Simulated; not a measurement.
## Single-point calculation of Ga4Sb3

- system: Ga4Sb3 (slab, 7 atoms in the cell)
- method: DFT, PBEsol, plane waves, PAW, no spin polarisation

The structure derives from an entry of the Crystallography Open Database. Figures and captions count atoms from 1; the log counts them from 0 in places.

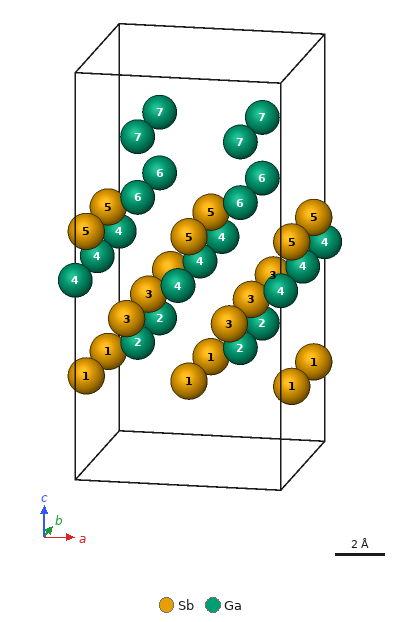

Fig. 1: The input geometry (spheres-only view of the 2 × 2 repeat of the cell, with the vacuum cut short, seen slightly off an axis; atoms are numbered from 1 in the order of the input). An atom can appear more than once, as a periodic image.

The input
```yaml
crystal:
  lattice:
    - [4.3212908977, 0.0, 0.0]
    - [0.0, 4.3212908977, 0.0]
    - [0.0, 0.0, 26.6390352431]
  atoms:
    - { symbol: Sb, position: [0.0, 0.5, 0.3190806245] }
    - { symbol: Ga, position: [0.5, 0.5, 0.3764328158] }
    - { symbol: Sb, position: [0.5, 0.0, 0.4337850073] }
    - { symbol: Ga, position: [0.0, 0.0, 0.4905617996] }
    - { symbol: Sb, position: [0.0, 0.5, 0.5488178822] }
    - { symbol: Ga, position: [0.5, 0.5, 0.6070830752] }
    - { symbol: Ga, position: [0.5, 0.5, 0.7035867234] }
basis:
  ecutwfc: 420
  xc_grid: 4
kpoints:
  mp_grid: { grid: [7, 7, 1] }
hamiltonian:
  xc: pbesol
scf:
  occupations: { method: gaussian, width: 0.1 }
output:
  forces: true
  eigenvalues: true
efield:
  axis: 3
  dipole_correction: true
  ramp_width: 0.04
```

Hardware: 2 threads of Intel Xeon (Sapphire Rapids), 32 GiB of memory available, shared host.

Launch command:
```bash
dft run input.yaml --threads 2 --pin off --max-ram 5120MiB --backend cpu --events-out ev --progress --plain --runs-dir out
```

Log
```
Engine: dft, x86_64-unknown-linux-gnu
Pseudopotentials: kind: paw
Pseudopotential: Sb, paw, valence charge 15, recommended cutoff 420 eV (normal), Sb.paw
Pseudopotential: Ga, paw, valence charge 13, recommended cutoff 420 eV (normal), Ga.paw
Functional definition: PBEsol
  exchange = pbesol_x
  correlation = pbesol_c
Crystal: 7 atoms, lattice volume = 497.445 Å³
Basis set: ecut = 420 eV, 9713 PW (Γ), exchange–correlation on 120×120×720 points (64 copies of the dense FFT grid, shifted against one another)
Bands: 59, of which v1, the nominal top of the filled ones, is band 49 counted from 1 (48 counted from 0)
Symmetry: 4 space group operations
Space group: Pmm2 (ITA 25), of the structure as read, at distance tolerance 7.9e-5 Å
k-points: 16 of 49
Non-local potential: Sb, projectors of the file, l = 0: 2, l = 1: 2, l = 2: 2, l = 3: 2
Non-local potential: Ga, projectors of the file, l = 0: 2, l = 1: 2, l = 2: 3, l = 3: 1
PAW form: soft (Blöchl's): semilocal exchange-correlation on the pseudo side does not see the compensation charge
PAW frozen core: Sb, regenerated for the run's functional, and the local potential with it (the file was generated under x = pbe(κ = 0.804, μ = 0.2195149727645171), c = pbe(β = 0.06672455060314922))
PAW frozen core: Ga, regenerated for the run's functional, and the local potential with it (the file was generated under x = pbe(κ = 0.804, μ = 0.2195149727645171), c = pbe(β = 0.06672455060314922))
PAW one-centre angular grid: Sb, 590 points (default); XC on 64 Gauss nodes
PAW one-centre angular grid: Ga, 590 points (default); XC on 64 Gauss nodes
Initial density: superposition of atomic densities (neutral atoms: chi_scale 0, normalization atom), corrected by the library's trained network
Initial wavefunctions: pseudopotential atomic-orbital guess
Functional: x = pbesol(κ = 0.804, μ = 0.12345679012345678), c = pbesol(β = 0.046)
SCF iter   1: F=—  HF=-34194.072836 eV  |F-HF|=—  |Δ(HF+E_count)|=         —  Δρ=2.94e-3  dr2=4.11e-1  ethr=1.77e-3  p=0.092 e·Å  D=3.35e-2 V/Å  ΔV_dip=-0.89 eV  dr2_dipole=8.07e-2  V_vac-E_F(+/−)=4.54/5.44 eV  ⟨swp⟩=8.1  Hψ=3805  notcnv=0  defer=3
efield: sawtooth ramp at fractional position 0.9913 (placed from the atoms, in the widest stretch of the axis that holds none; the zero of the levels goes with the place), width 0.0400; the density the first Hamiltonian is built on has a dipole p = 0.092 e·Å; the dipole correction subtracts the counter field D = 3.35e-2 V/Å, which shifts the + side's vacuum level by -0.89 eV against the − side's; the planar-averaged density in the ramp window peaks in size at 1.5e-5 e/Å³
preconditioner: auto → LDOS  [metal: Δε(μ)=0.014 eV  Ē_g=13.324 eV  σ=0.100 eV  W_gap=0.08  n_scr=80 (ndim 8)  ℏωp=13.6 eV  f_vac=0.519  D(μ)=6.01/eV (n_scr^D=24)  β→1.0]
SCF iter   2: F=—  HF=-34194.037510 eV  |F-HF|=—  |Δ(HF+E_count)|=   3.53e-2  Δρ=1.40e-3  dr2=1.36e-1  ethr=4.24e-4  p=0.104 e·Å  D=3.79e-2 V/Å  ΔV_dip=-1.01 eV  dr2_dipole=7.18e-2  V_vac-E_F(+/−)=4.40/5.41 eV  ⟨swp⟩=2.0  Hψ=1181  notcnv=0  defer=56
SCF iter   3: F=—  HF=-34194.036867 eV  |F-HF|=—  |Δ(HF+E_count)|=   6.44e-4  Δρ=1.14e-3  dr2=2.16e-2  ethr=1.41e-4  p=0.101 e·Å  D=3.66e-2 V/Å  ΔV_dip=-0.97 eV  dr2_dipole=7.87e-3  V_vac-E_F(+/−)=4.38/5.35 eV  ⟨swp⟩=2.0  Hψ=1092  notcnv=0  defer=56
SCF iter   4: F=—  HF=-34194.035629 eV  |F-HF|=—  |Δ(HF+E_count)|=   1.24e-3  Δρ=9.30e-4  dr2=6.77e-3  ethr=2.23e-5  p=0.099 e·Å  D=3.59e-2 V/Å  ΔV_dip=-0.96 eV  dr2_dipole=2.29e-3  V_vac-E_F(+/−)=4.38/5.33 eV  ⟨swp⟩=2.1  Hψ=1436  notcnv=0  defer=56
SCF iter   5: F=—  HF=-34194.033088 eV  |F-HF|=—  |Δ(HF+E_count)|=   2.54e-3  Δρ=1.67e-4  dr2=5.48e-4  ethr=6.98e-6  p=0.098 e·Å  D=3.55e-2 V/Å  ΔV_dip=-0.94 eV  dr2_dipole=1.41e-4  V_vac-E_F(+/−)=4.38/5.32 eV  ⟨swp⟩=2.0  Hψ=1410  notcnv=0  defer=56
SCF iter   6: F=—  HF=-34194.033060 eV  |F-HF|=—  |Δ(HF+E_count)|=   2.81e-5  Δρ=7.61e-5  dr2=1.61e-4  ethr=5.65e-7  p=0.097 e·Å  D=3.51e-2 V/Å  ΔV_dip=-0.94 eV  dr2_dipole=1.62e-5  V_vac-E_F(+/−)=4.38/5.32 eV  ⟨swp⟩=2.0  Hψ=1253  notcnv=0  defer=56
SCF iter   7: F=—  HF=-34194.033058 eV  |F-HF|=—  |Δ(HF+E_count)|=   1.98e-6  Δρ=2.97e-5  dr2=2.57e-5  ethr=1.65e-7  p=0.096 e·Å  D=3.49e-2 V/Å  ΔV_dip=-0.93 eV  dr2_dipole=1.16e-7  V_vac-E_F(+/−)=4.38/5.31 eV  ⟨swp⟩=2.0  Hψ=940  notcnv=0  defer=56
SCF iter   8: F=—  HF=-34194.033022 eV  |F-HF|=—  |Δ(HF+E_count)|=   3.60e-5  Δρ=1.11e-5  dr2=1.95e-6  ethr=2.65e-8  p=0.096 e·Å  D=3.48e-2 V/Å  ΔV_dip=-0.93 eV  dr2_dipole=5.10e-11  V_vac-E_F(+/−)=4.38/5.31 eV  ⟨swp⟩=2.1  Hψ=1050  notcnv=0  defer=57
SCF iter   9: F=—  HF=-34194.033022 eV  |F-HF|=—  |Δ(HF+E_count)|=   1.37e-7  Δρ=6.62e-6  dr2=3.34e-7  ethr=2.01e-9  p=0.096 e·Å  D=3.48e-2 V/Å  ΔV_dip=-0.93 eV  dr2_dipole=2.01e-8  V_vac-E_F(+/−)=4.38/5.31 eV  ⟨swp⟩=2.0  Hψ=1421  notcnv=0  defer=57
SCF iter  10: F=-34194.033022 eV  HF=-34194.033022 eV  |F-HF|=3.16e-8  |Δ(HF+E_count)|=   1.85e-8  Δρ=2.05e-6  dr2=4.99e-8  ethr=1.03e-10  p=0.096 e·Å  D=3.48e-2 V/Å  ΔV_dip=-0.93 eV  dr2_dipole=6.28e-9  V_vac-E_F(+/−)=4.38/5.31 eV  ⟨swp⟩=13.3  Hψ=4624  notcnv=0
SCF 1 converged in 10 iterations: F = -34194.033022 eV  dr2 = 4.99e-8
  greatest PAW one-centre occupation: 0.996 electrons in one spin orbital (limit 2), on the Sb atom at site 0 (counted from 0), in its partial waves of l = 2
```

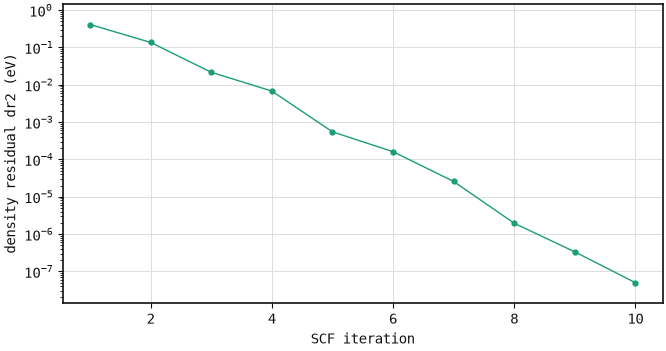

Fig. 2: Convergence of the self-consistent field: density residual dr2 against the SCF iteration. The residual falls at every step.

```
SCF converged after 10 iterations
Free energy (F): -34194.033022 eV
Harris-Foulkes:  -34194.033022 eV  (|F-HF|=3.16e-8)
Internal energy: -34194.000461 eV  (E = F + TS)
E sigma→0 (E₀):  -34194.016742 eV
Entropy (-TS):   -0.032561 eV (-4.652 meV/atom)
Fermi energy:    -0.056555 eV
Dipole field:    D = 0.034884 V/Å  (p = 0.095899 e·Å, saw-weighted, corrected)
Work function:   Φ+ = 4.3819 eV   Φ− = 5.3112 eV
Levels:          The Fermi level and band energies are counted from a zero that moves with the ramp; work functions are not
--- Per-component energies (eV) ---
  E_band       = -1552.557745
  E_kinetic    = 1078.405627
  E_local      = -81123.200587  (includes V_loc(G=0)·N_el)
  E_nonlocal   = 2787.376132
  E_hartree    = 39663.897478
  E_xc         = -682.023426
  E_vxc        = -515.442116  (∫ρ·V_xc dr)
  E_paw        = -21286.084478  (= ΣΔE_a)
  E_vpaw       = -3109.111875  (= ΣTr[D̂ρ^β])
  E_aug_tail   = -0.000460  (compensation charges beyond the density's cutoff)
  E_efield     = 0.001673  (sawtooth field / dipole correction)
  E_vefield    = 1.643053  (∫n·V_field dr)
  E_ewald      = 25363.180098
  E_core_change = 4.447482  (= ΣΔE_core)
  E_smearing   = -0.032561  (= −TS)
  E_closure    = -0.000000  (closes the sum)
  Σ components = -34194.033022   (vs F -34194.033022, Δ=0.00e0)
--- Forces (eV/Å), atoms counted from 1 ---
  atom   1  Sb     0.00000000     0.00000000     0.11754597
  atom   2  Ga     0.00000000     0.00000000    -0.21645403
  atom   3  Sb     0.00000000     0.00000000     0.09434565
  atom   4  Ga     0.00000000     0.00000000     0.00470299
  atom   5  Sb     0.00000000     0.00000000    -0.01117744
  atom   6  Ga     0.00000000     0.00000000     0.01252435
  atom   7  Ga     0.00000000     0.00000000    -0.00147847
  max |Σ_I F_I| component: 9.03e-6 eV/Å
--- Band table (eV; the first three rows and the last of 16) ---
  k-point 0: bands = ["-28.4892", "-28.4787", "-28.4733", "-28.4550", "-28.4475", "-28.4462", "-28.4422", "-28.4294", "-28.4257", "-28.4129", "-28.2266", "-28.1975", "-28.1653", "-28.1007", "-28.0840", "-15.1513", "-15.1342", "-15.0576", "-15.0490", "-15.0071", "-14.7615", "-14.7329", "-14.7230", "-14.6986", "-14.6814", "-14.6462", "-14.5966", "-14.5722", "-14.5500", "-14.5111", "-14.3922", "-14.3844", "-14.3448", "-14.3281", "-14.3031", "-10.8736", "-9.9590", "-8.7279", "-6.6035", "-5.2205", "-3.5553", "-1.9229", "-1.8740", "-1.6058", "-1.0141", "-0.8353", "-0.0252", "0.1691", "1.1368", "1.3467", "1.4493", "1.8878", "2.2317", "2.2486", "2.5640", "2.7884", "3.7726", "3.7948", "4.1351"]
  k-point 1: bands = ["-28.4894", "-28.4782", "-28.4733", "-28.4550", "-28.4472", "-28.4459", "-28.4425", "-28.4285", "-28.4259", "-28.4131", "-28.2259", "-28.1977", "-28.1655", "-28.1007", "-28.0839", "-15.1505", "-15.1346", "-15.0576", "-15.0483", "-15.0077", "-14.7604", "-14.7351", "-14.7228", "-14.6982", "-14.6824", "-14.6445", "-14.5970", "-14.5728", "-14.5499", "-14.5108", "-14.3977", "-14.3789", "-14.3446", "-14.3280", "-14.3039", "-10.7431", "-9.8622", "-8.7239", "-6.5194", "-5.2224", "-3.7897", "-2.4417", "-2.2206", "-1.8093", "-0.9471", "-0.7409", "-0.0684", "-0.0491", "0.6706", "1.2671", "1.6326", "1.8986", "2.0610", "2.6378", "2.8177", "3.2706", "3.5612", "3.9745", "4.2028"]
  k-point 2: bands = ["-28.4901", "-28.4771", "-28.4733", "-28.4551", "-28.4467", "-28.4450", "-28.4432", "-28.4266", "-28.4263", "-28.4135", "-28.2245", "-28.1980", "-28.1658", "-28.1007", "-28.0839", "-15.1490", "-15.1355", "-15.0575", "-15.0468", "-15.0088", "-14.7602", "-14.7380", "-14.7222", "-14.6972", "-14.6844", "-14.6407", "-14.5980", "-14.5740", "-14.5497", "-14.5101", "-14.4060", "-14.3708", "-14.3441", "-14.3278", "-14.3058", "-10.3738", "-9.6252", "-8.7799", "-6.3038", "-5.3848", "-4.3728", "-3.5002", "-2.4154", "-1.4935", "-0.8647", "-0.7929", "-0.5890", "-0.1592", "0.0689", "0.3736", "1.5831", "1.8563", "2.0628", "2.7589", "2.8178", "3.9863", "4.3531", "4.4776", "5.0104"]
  k-point 15: bands = ["-28.4907", "-28.4757", "-28.4747", "-28.4564", "-28.4437", "-28.4422", "-28.4398", "-28.4277", "-28.4242", "-28.4149", "-28.2213", "-28.1992", "-28.1660", "-28.1021", "-28.0810", "-15.1406", "-15.1385", "-15.0602", "-15.0452", "-15.0095", "-14.7608", "-14.7499", "-14.7128", "-14.6916", "-14.6915", "-14.6205", "-14.6033", "-14.5735", "-14.5694", "-14.5015", "-14.4065", "-14.3679", "-14.3555", "-14.3129", "-14.3096", "-8.9418", "-8.7903", "-8.0273", "-6.3647", "-6.2007", "-5.9393", "-4.3688", "-2.8619", "-2.7519", "-2.3096", "-2.1627", "-0.8719", "-0.7417", "-0.5338", "-0.1793", "0.5858", "1.5019", "2.2858", "2.3707", "2.9712", "3.2853", "3.9087", "4.3980", "5.0758"]
```

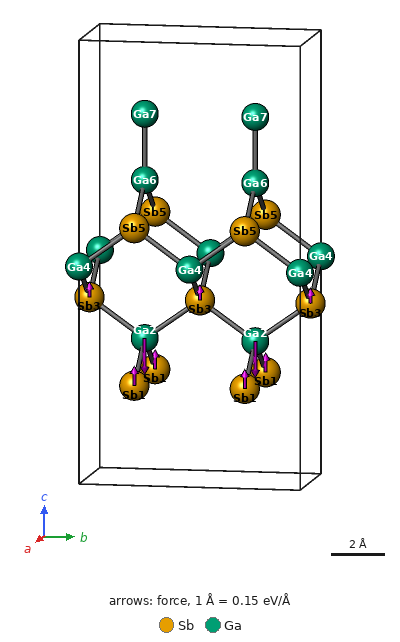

Fig. 3: Forces on the atoms as pink arrows (ball-and-stick view of the 1 × 2 repeat of the cell, with the vacuum cut short, seen slightly off an axis; atoms are numbered from 1 in the order of the input); the smallest are left out. The largest act on Ga2 (0.22 eV/Å); Sb1 (0.12 eV/Å); Sb3 (0.09 eV/Å). The geometry is not a stationary point of this energy.

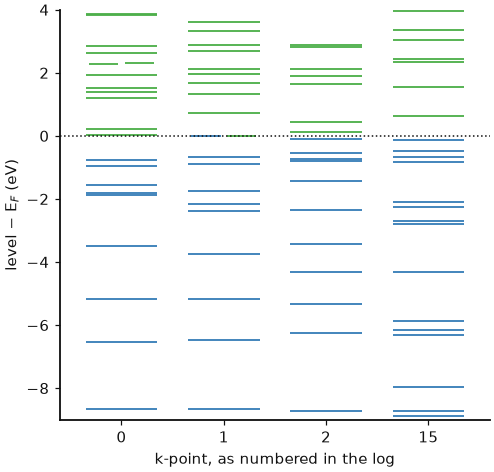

Fig. 4: Kohn–Sham levels near the Fermi level (dotted) at the few k-points that the log prints; levels within 0.02 eV of each other stand side by side. The system is metallic on the full mesh.

Summary

| quantity | value |
| --- | --- |
| outcome | converged |
| electrons treated | 97 |
| free energy | −34194.0330 eV |
| Fermi energy | −0.057 eV |
| gap on the k-point mesh | none (metallic) |
| largest force (length of the vector) | 0.216 eV/Å |
| wall time | 18 s (CPU time 35 s) |
| peak memory | 1.2 GiB |

Notes

Settings chosen away from the usual ones: basis.xc_grid set to 4.
